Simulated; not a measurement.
# Sc_Mg in MgSc2S4 (Fd-3m), charge +1, part 2 of 2

One charge state (+1) of a antisite in MgSc2S4 (Fd-3m), run in a cell of 56 host atoms with 1 Mg taken out and 1 Sc put in.

Plane-wave PAW DFT, PBEsol and LDA; relaxation and single points of a defect supercell at fixed charge in a uniform background.

So far: Set-up; Relaxing the atoms, PBEsol.

### Step 3. Single point

Level of this step: plane-wave PAW DFT, PBEsol; single point of a charged defect supercell on the structure relaxed with PBEsol.

Defect states can disperse in a cell of this size, so the energy is taken again at a 2×2×2 shifted mesh, on the relaxed structure. This run also reports how far each state near the gap is spread.

The sampling is now a 2×2×2 shifted mesh.

qp1.point/input.yaml

```yaml
crystal:
  checkpoint: "../qp1.relax.run"
  host: checkpoint
total_charge: 1
basis:
  ecutwfc: 420
  xc_grid: 2
hamiltonian:
  xc: pbesol
kpoints:
  mp_grid: { grid: [2, 2, 2], shift: [0.5, 0.5, 0.5] }
scf:
  occupations: { method: fermi_dirac, width: 0.01 }
  max_iter: 60
output:
  forces: true
  eigenvalues: true
  charged_corrections:
    epsilon: 6.61
    static_epsilon: 15.67
    defect_position: [0.25, 0.75, 0.75]
  eigenstates: { localisation: true }
  populations: true
  band_densities: [{ bands: [v1, v1] }, { bands: [c1, c1] }]
  write_density: true
  write_potential: true
  volumetric_format: npy
checkpoint:
  read: "../qp1.relax.run"
  write: "../qp1.point.run"
  compress: false
  write_wavefunctions: false
  write_every: 100000
```

The run is started by

```
> dft run input.yaml --threads 4 --pin off --max-ram 7536MiB --backend cpu --events-out ev --progress --plain --runs-dir out
```

Numbers of over 12 decimals in the logs are rounded to 6 here.

What it wrote:

```text
[...]
crystal.checkpoint: the structure is that of <dir>, a `relax` run, at its step 5: its result, under pbesol at a charge of 1 e; 56 atoms read, 0 with a starting moment; crystal.structure_sha256 for this input is
[...]
Crystal: 56 atoms, lattice volume = 1184.527 Å³
Basis set: ecut = 420 eV, 23031 PW (Γ), exchange–correlation on 144×144×144 points (8 copies of the dense FFT grid, shifted against one another)
Bands: 280, of which v1, the nominal top of the filled ones, is band 224 counted from 1 (223 counted from 0)
Symmetry: 1 space group operations
[...]
k-points: 4 of 8 (time reversal used)
[...]
Stability of the state it starts from, as read at its close in the unpolarized treatment: not read negative (Ritz values of 1 − χ₀K, real part plus size of imaginary part, from 1.0 to 1.2, by its mixing steps under no symmetry)
[...]
iter 1 solved again at ethr=1.34e-6 eV; its pass at ethr=3.10e-3 eV (dr2=6.02e-3 eV) is discarded
[...]
SCF iter   7: F=-77704.556042 eV  HF=-77704.556042 eV  |F-HF|=1.62e-8  |Δ(HF+E_count)|=   4.36e-8  Δρ=1.19e-6  dr2=3.24e-8  ethr=2.23e-11  ⟨swp⟩=7.0  Hψ=6152  notcnv=0
SCF 1 converged in 7 iterations: F = -77704.556042 eV  dr2 = 3.24e-8
[...]
SCF converged after 7 iterations
Free energy (F): -77704.556042 eV
[...]
Internal energy: -77704.556042 eV  (E = F + TS)
E sigma→0 (E₀):  -77704.556042 eV
Fermi energy:    6.871761 eV
[...]
--- Forces (eV/Å), atoms counted from 1 ---
  atom   1  Mg    -0.00371705    -0.00396997    -0.00356986
  atom   2  Mg    -0.00201502    -0.00029171    -0.00394744
  [... 3 atoms left out ...]
  atom   6  Sc     0.03510441     0.03573758     0.03330372
  [... 19 atoms left out ...]
  atom  26  S     -0.01357327    -0.01351748    -0.01105191
  [... 5 atoms left out ...]
  atom  32  S     -0.00119462     0.01079366     0.01150420
  [... 3 atoms left out ...]
  atom  36  S     -0.00682005     0.00042754     0.00085043
  [... 1 atom left out ...]
  atom  38  S     -0.01441340    -0.01432551    -0.00902061
  [... 3 atoms left out ...]
  atom  42  S     -0.00345950    -0.00569729    -0.00387696
  [... 2 atoms left out ...]
  atom  45  S      0.00181251    -0.00776583     0.00227318
  atom  46  S     -0.00044589    -0.00679345    -0.00331871
  [... 3 atoms left out ...]
  atom  50  S      0.00030128     0.00016287    -0.00422090
  [... 3 atoms left out ...]
  atom  54  S     -0.01289941    -0.01342646    -0.01093970
  [... 2 atoms left out ...]
  max |Σ_I F_I| component: 2.47e-5 eV/Å
--- Charged-cell corrections in eV (Makov–Payne, q = +1.000 e, ε = 6.610 of the electrons, 15.670 with the ions) ---
[...]
E_corr1          = +0.292086  (monopole, q²α_M/2εL)
  F Makov-Payne    = n/a  (the rows are of the electrons' constant alone; dft place-levels tells what screens the charge)
[...]
--- Band table (eV) ---
[...]
[... further k-points left out ...]
--- Löwdin populations: 56 sites ---
  site symbol       q [e]
     0     Mg      8.5539
     1     Mg      8.5540
  [... 3 atoms left out ...]
     5     Sc     10.0517
  [... 19 atoms left out ...]
    25      S      6.5198
  [... 5 atoms left out ...]
    31      S      6.6837
  [... 3 atoms left out ...]
    35      S      6.6845
  [... 1 atom left out ...]
    37      S      6.5198
  [... 3 atoms left out ...]
    41      S      6.5216
  [... 2 atoms left out ...]
    44      S      6.6845
    45      S      6.6833
  [... 3 atoms left out ...]
    49      S      6.6843
  [... 3 atoms left out ...]
    53      S      6.5198
  [... 2 atoms left out ...]
  spilling = 0.004714 (of n_electrons = 448.000000)
--- Band densities, each state counted as filled ---
  window                                       electrons  max residual (eV)  cut levels
  bands: [v1, v1]                               2.000000             1.4e-9           4
  bands: [c1, c1]                               2.000000             2.4e-4           0
```

Wall time 87 s (4 threads of Arm Neoverse V2, shared host); peak memory 5.4 GiB; 5.7 min of CPU time.

Under PBEsol at a 2×2×2 shifted mesh the largest force component on this structure is 0.04 eV/Å.

States next to the filling edge at the first k-point, on the run's own zero (eigenstates.tsv). The participation number counts the atoms that a state is spread over, of 56; bands count from 0.

| spin | band | energy (eV) | occupation | participation | largest share on | share |
| --- | --- | --- | --- | --- | --- | --- |
| both | 218 | 5.323 | 2.00 | 19.9 | S47 | 0.10 |
| both | 219 | 5.558 | 2.00 | 31.6 | S30 | 0.06 |
| both | 220 | 5.558 | 2.00 | 31.6 | S32 | 0.06 |
| both | 221 | 5.603 | 2.00 | 30.3 | S29 | 0.06 |
| both | 222 | 5.850 | 2.00 | 34.9 | S31 | 0.06 |
| both | 223 | 5.850 | 2.00 | 34.9 | S31 | 0.06 |
| both | 224 | 7.886 | 0.00 | 37.3 | Sc14 | 0.05 |
| both | 225 | 7.931 | 0.00 | 28.2 | Sc6 | 0.08 |
| both | 226 | 7.932 | 0.00 | 28.2 | Sc6 | 0.08 |
| both | 227 | 8.132 | 0.00 | 30.6 | Sc23 | 0.06 |
| both | 228 | 8.132 | 0.00 | 30.6 | Sc15 | 0.06 |

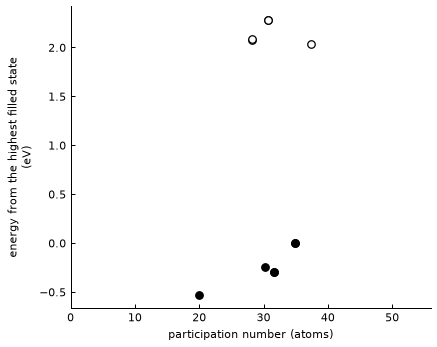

States next to the filling edge at the first k-point: energy against spread. Filled marks are occupied, open marks empty.

Under PBEsol at the first k-point of a 2×2×2 shifted mesh, the highest filled state is spread over 35 of 56 atoms, and the lowest empty one, 2.04 eV above it, is spread over 37 of 56 atoms.

Löwdin populations of the atoms near the centre, and their excess over far atoms of the same element, which can also hold differences between inequivalent host sites (the log counts sites from 0):

| atom | distance from the centre (Å) | electrons | excess |
| --- | --- | --- | --- |
| Sc6 | 0.01 | 10.052 | -0.112 |
| S38 | 2.42 | 6.520 | -0.170 |
| S42 | 2.42 | 6.522 | -0.169 |
| S54 | 2.43 | 6.520 | -0.170 |
| S26 | 2.44 | 6.520 | -0.170 |
| S36 | 4.39 | 6.684 | -0.006 |
| S32 | 4.39 | 6.684 | -0.007 |
| S45 | 4.39 | 6.685 | -0.006 |

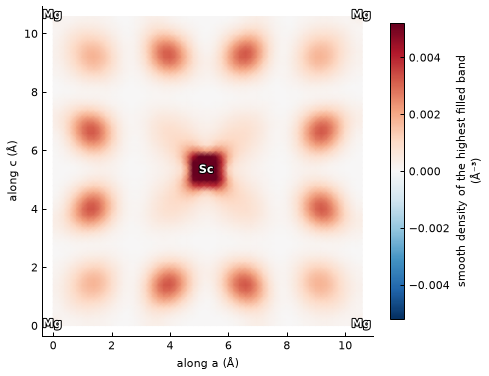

Smooth density of the highest filled band in the ac plane at fractional y = 0.750, through the centre, with atoms of Sc and Mg within 0.45 Å of it.

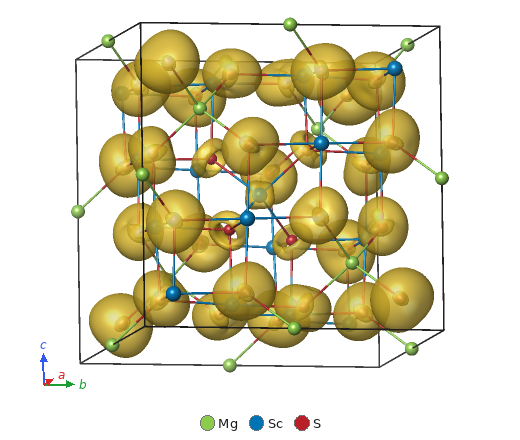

Surface of smooth density of the highest filled band = 0.0052 Å⁻³, which holds about 50 % of the integral of its size.

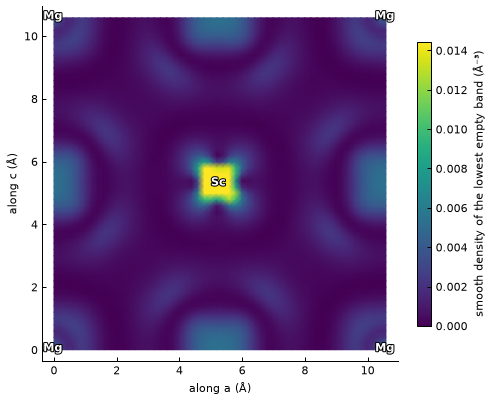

Smooth density of the lowest empty band in the ac plane at fractional y = 0.750, through the centre, with atoms of Sc and Mg within 0.45 Å of it.

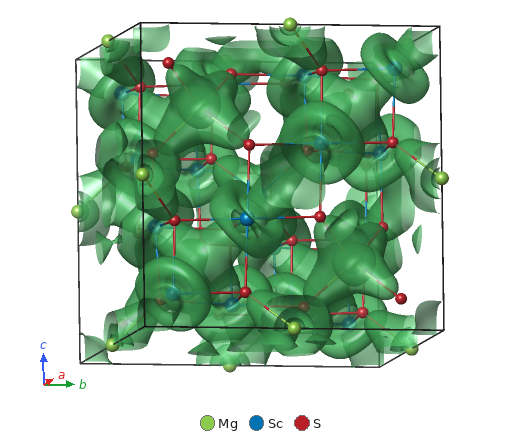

Surface of smooth density of the lowest empty band = 0.002 Å⁻³, which holds about 70 % of the integral of its size.

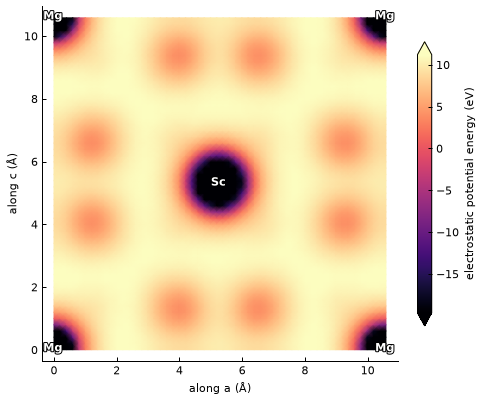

Electrostatic potential energy in the ac plane at fractional y = 0.750, through the centre, with atoms of Sc and Mg within 0.45 Å of it. With pseudopotentials it is smooth inside the atoms' cores, unlike the true potential.

### Step 4. Single point on the relaxed structure, LDA

LDA on the same structure is run to see how far the result rests on the functional, though not on the errors that semilocal functionals share; the sampling changes too, to one point at (¼, ¼, ¼), so differences hold both changes. This run also reports how far each state near the gap is spread.

The sampling is now one point at (¼, ¼, ¼).

qp1.lda/input.yaml, as its differences from qp1.point/input.yaml of step 3:

```diff
@@ -8,5 +8,5 @@
 hamiltonian:
-  xc: pbesol
+  xc: lda
 kpoints:
-  mp_grid: { grid: [2, 2, 2], shift: [0.5, 0.5, 0.5] }
+  mp_grid: { grid: [1, 1, 1], shift: [0.25, 0.25, 0.25] }
 scf:
@@ -28,4 +28,3 @@
 checkpoint:
-  read: "../qp1.relax.run"
-  write: "../qp1.point.run"
+  write: "../qp1.lda.run"
   compress: false
```

What it wrote:

```text
[...]
Crystal: 56 atoms, lattice volume = 1184.527 Å³
Basis set: ecut = 420 eV, 23031 PW (Γ), exchange–correlation on 144×144×144 points (8 copies of the dense FFT grid, shifted against one another)
Bands: 280, of which v1, the nominal top of the filled ones, is band 224 counted from 1 (223 counted from 0)
Symmetry: 1 space group operations
[...]
k-points: 1
[...]
SCF iter   1: F=—  HF=-76761.034525 eV  |F-HF|=—  |Δ(HF+E_count)|=         —  Δρ=7.68e-3  dr2=1.25e0  ethr=1.77e-3  ⟨swp⟩=6.0  Hψ=986  notcnv=0  defer=3
[...]
SCF iter   9: F=-76760.734962 eV  HF=-76760.734962 eV  |F-HF|=5.38e-9  |Δ(HF+E_count)|=   4.16e-9  Δρ=1.07e-6  dr2=2.11e-8  ethr=2.23e-11  ⟨swp⟩=7.0  Hψ=1538  notcnv=0
SCF 1 converged in 9 iterations: F = -76760.734962 eV  dr2 = 2.11e-8
[...]
SCF converged after 9 iterations
Free energy (F): -76760.734962 eV
[...]
max |Σ_I F_I| component: 2.18e-6 eV/Å
[...]
E_corr1          = +0.292086  (monopole, q²α_M/2εL)
[...]
--- Band table (eV) ---
[...]
--- Löwdin populations: 56 sites ---
  site symbol       q [e]
     0     Mg      8.5650
     1     Mg      8.5655
[...]
5     Sc     10.0810
[...]
25      S      6.5010
[...]
31      S      6.6712
[...]
35      S      6.6678
  [... 1 atom left out ...]
    37      S      6.5010
[...]
41      S      6.5098
  [... 2 atoms left out ...]
    44      S      6.6679
    45      S      6.6666
  [... 3 atoms left out ...]
    49      S      6.6676
  [... 3 atoms left out ...]
    53      S      6.5010
  [... 2 atoms left out ...]
  spilling = 0.004740 (of n_electrons = 448.000000)
--- Band densities, each state counted as filled ---
  window                                       electrons  max residual (eV)  cut levels
  bands: [v1, v1]                               2.000000             1.3e-9           1
  bands: [c1, c1]                               2.000000             3.1e-4           0
[key lines of the parts left out:]
Fermi energy:    6.674528 eV
```

The job ended after 23 s (4 threads; peak memory 2 GiB).

Under LDA at one point at (¼, ¼, ¼) the largest force component on this structure is 0.06 eV/Å.

Under LDA at one point at (¼, ¼, ¼), the highest filled state is spread over 35 of 56 atoms, and the lowest empty one, 1.94 eV above it, is spread over 37 of 56 atoms.

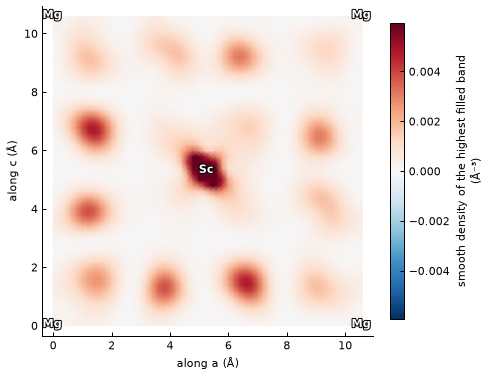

Smooth density of the highest filled band in the ac plane at fractional y = 0.750, through the centre, with atoms of Sc and Mg within 0.45 Å of it.

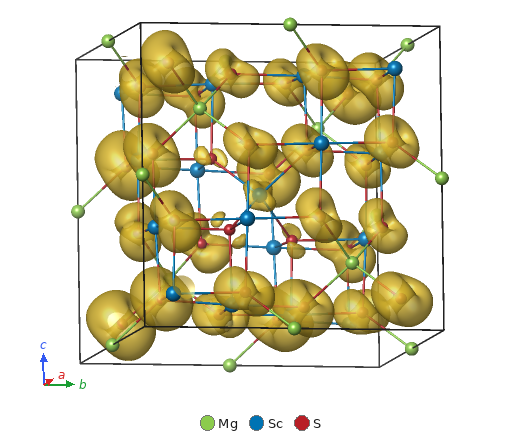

Surface of smooth density of the highest filled band = 0.0056 Å⁻³, which holds about 50 % of the integral of its size.

From the caveats of place-levels on the PBEsol run of this state at a 2×2×2 shifted mesh, each cut to its opening words:

- charge +1: it parts from the run at its places by a charge that spreads by about 4.3 Å along one vector (1.8 Å or more is wide), by its potential at epsilon 6.61, taken [...]

### Step 5. Outcome

| Quantity | Value |
| --- | --- |
| charge | +1 |
| total moment | none, the run has no spin polarisation |
| energy gained in the first finished relaxation of this state as set up | 0.74 eV, from the randomly displaced start |
| largest displacement from the ideal sites (PBEsol) | 0.04 Å |
| neighbours of Sc6 (PBEsol) | S 2.43, S 2.43, S 2.43, S 2.43, S 4.39, S 4.39, S 4.39, S 4.40, S 4.40, S 4.40, S 4.41, S 4.41, S 4.41, S 4.41 Å |
| move of Sc6 off its site | 0.01 Å |
| highest filled state at the first k-point (PBEsol, 2×2×2 shifted mesh) | spread over 35 of 56 atoms |
| lowest empty state at the first k-point (PBEsol, 2×2×2 shifted mesh) | 2.04 eV above it, spread over 37 of 56 atoms |
| highest filled state at the first k-point (LDA, one point at (¼, ¼, ¼)) | spread over 35 of 56 atoms |
| lowest empty state at the first k-point (LDA, one point at (¼, ¼, ¼)) | 1.94 eV above it, spread over 37 of 56 atoms |

What this shows: At charge +1 the cell relaxes by 0.74 eV from its start (a figure that depends in part on that start) in its first finished relaxation; after the last one (PBEsol) atoms stand up to 0.04 Å from the ideal sites; at the first k-point (PBEsol, 2×2×2 shifted mesh) the highest filled state is spread over 35 of 56 atoms and the lowest empty one lies 2.04 eV above it. place-levels (PBEsol) holds charge +1 at 0 μB, and puts (+1/0) at 1.47 eV (with band filling) above the valence top, with a gap of 1.46 eV. The energy fell by 0.744 eV from the randomly displaced start; against the sites as typed, Sc10 ends farthest off, by 0.04 Å, once the mean shift is taken out. Against a neutral run at the same places, place-levels reads the difference in charge as wide (4.26 Å where it is widest against the cell, wide from 1.83 Å); the carrier so read can be that of either run. Limits (PBEsol results): PBEsol makes the gap too small and tends to spread out bound carriers.

[Logs are printed without paths, hosts, clocks, repeated set-up lines and the standing remarks that a program may print on its own settings, such as how far it seeks lower states.]

[Hosts, paths, dates, database ids (printed as entryN), source tags and the programs' standing remarks are cut or masked in the printed files.]

[A defect's name tells the site on which it was built; relaxed atoms can leave that site.]

[For some hosts the program warned that the k-mesh of the response run may be too coarse for force constants and the static dielectric constant; such warnings are not shown here.]
